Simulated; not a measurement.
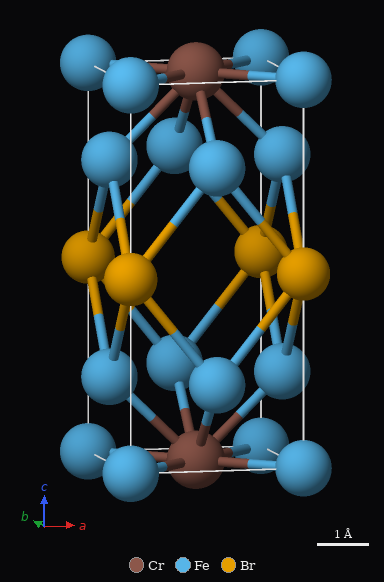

A ball-and-stick rendering, viewed slightly off an axis. The wireframe shows the conventional unit cell. Cell: a = 3.55 Å, b = 3.55 Å, c = 7.81 Å, α = 90.00°, β = 90.00°, γ = 90.00°.

It goes back to a structure type filled with these elements by a generator (whether the compound takes this form wasn't checked). Earlier steps of the study, as a rule a relaxation of our own, may have changed the cell and positions, so they can lie some per cent off the listed ones. The program was used for an electronic-structure calculation on it.

What can be read from this drawing?

Answer. It has the composition CrFe5Br. The lattice is primitive tetragonal and the space group P4/mmm (No. 123). Cell content 1 Cr, 5 Fe, 1 Br; Z = 1.

Computational set-up: unnamed code, DFT PBE, scalar-relativistic, plane waves, PAW, 420 eV cutoff, a 10×10×6 sampling of the Brillouin zone, Gaussian smearing of 0.1 eV, collinear spins.

Which atoms carry magnetic moments in this run, and how do they order?

Answer. The state reached is ferrimagnetic. Sizes: Cr 1.7 μB and Fe 0.5 to 2.2 μB; net moment 7.7 μB in the run's cell of 7 atoms.

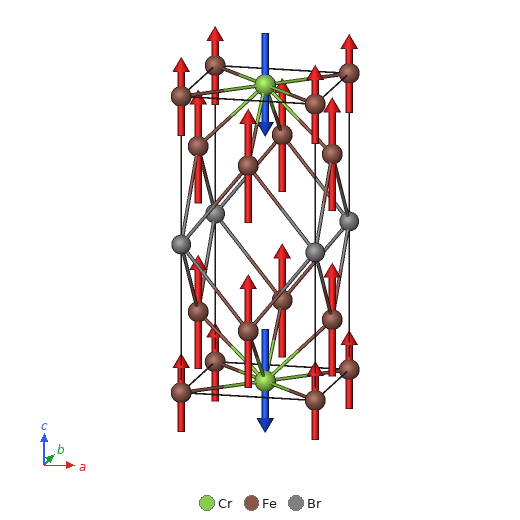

Site moments above 0.25 μB as arrows, small induced ones on non-metal atoms left out (red along the largest or up, blue against, purple across). The run's cell of 7 atoms is drawn.

Metal or not?

Answer. A metal: bands cross the Fermi level.

State the Bader charges by element.

Answer. Cr +0.55 e; Fe -0.22 to +0.06 e; Br -0.55 e.

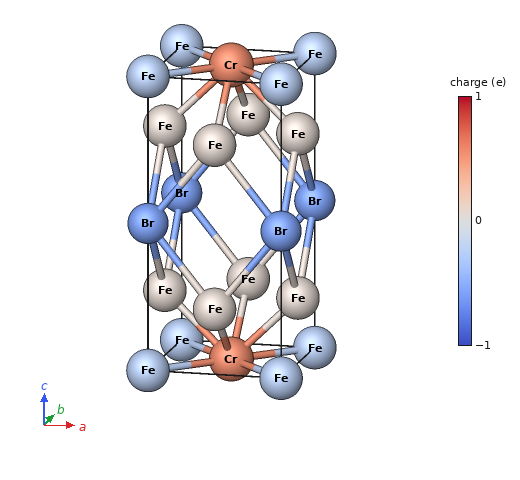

The atoms coloured by those charges. The run's cell of 7 atoms is drawn.

Does the calculation find this structure at rest?

Answer. Yes. All forces vanish to within 0.01 eV/Å. The pressure is 0.0 GPa, close to zero.

Time and hardware: the run behind this (7 atoms in its input, 3 SCF iterations) took 4.2 min of wall time on one thread of AMD EPYC 7B13 (Zen 3), with a peak memory of 1 GiB. Command: `dft run input.yaml --threads 1 --pin off --max-ram 2560MiB --backend cpu --events-out ev --progress --plain --runs-dir out`. The host was shared with other jobs. The program was a development build.
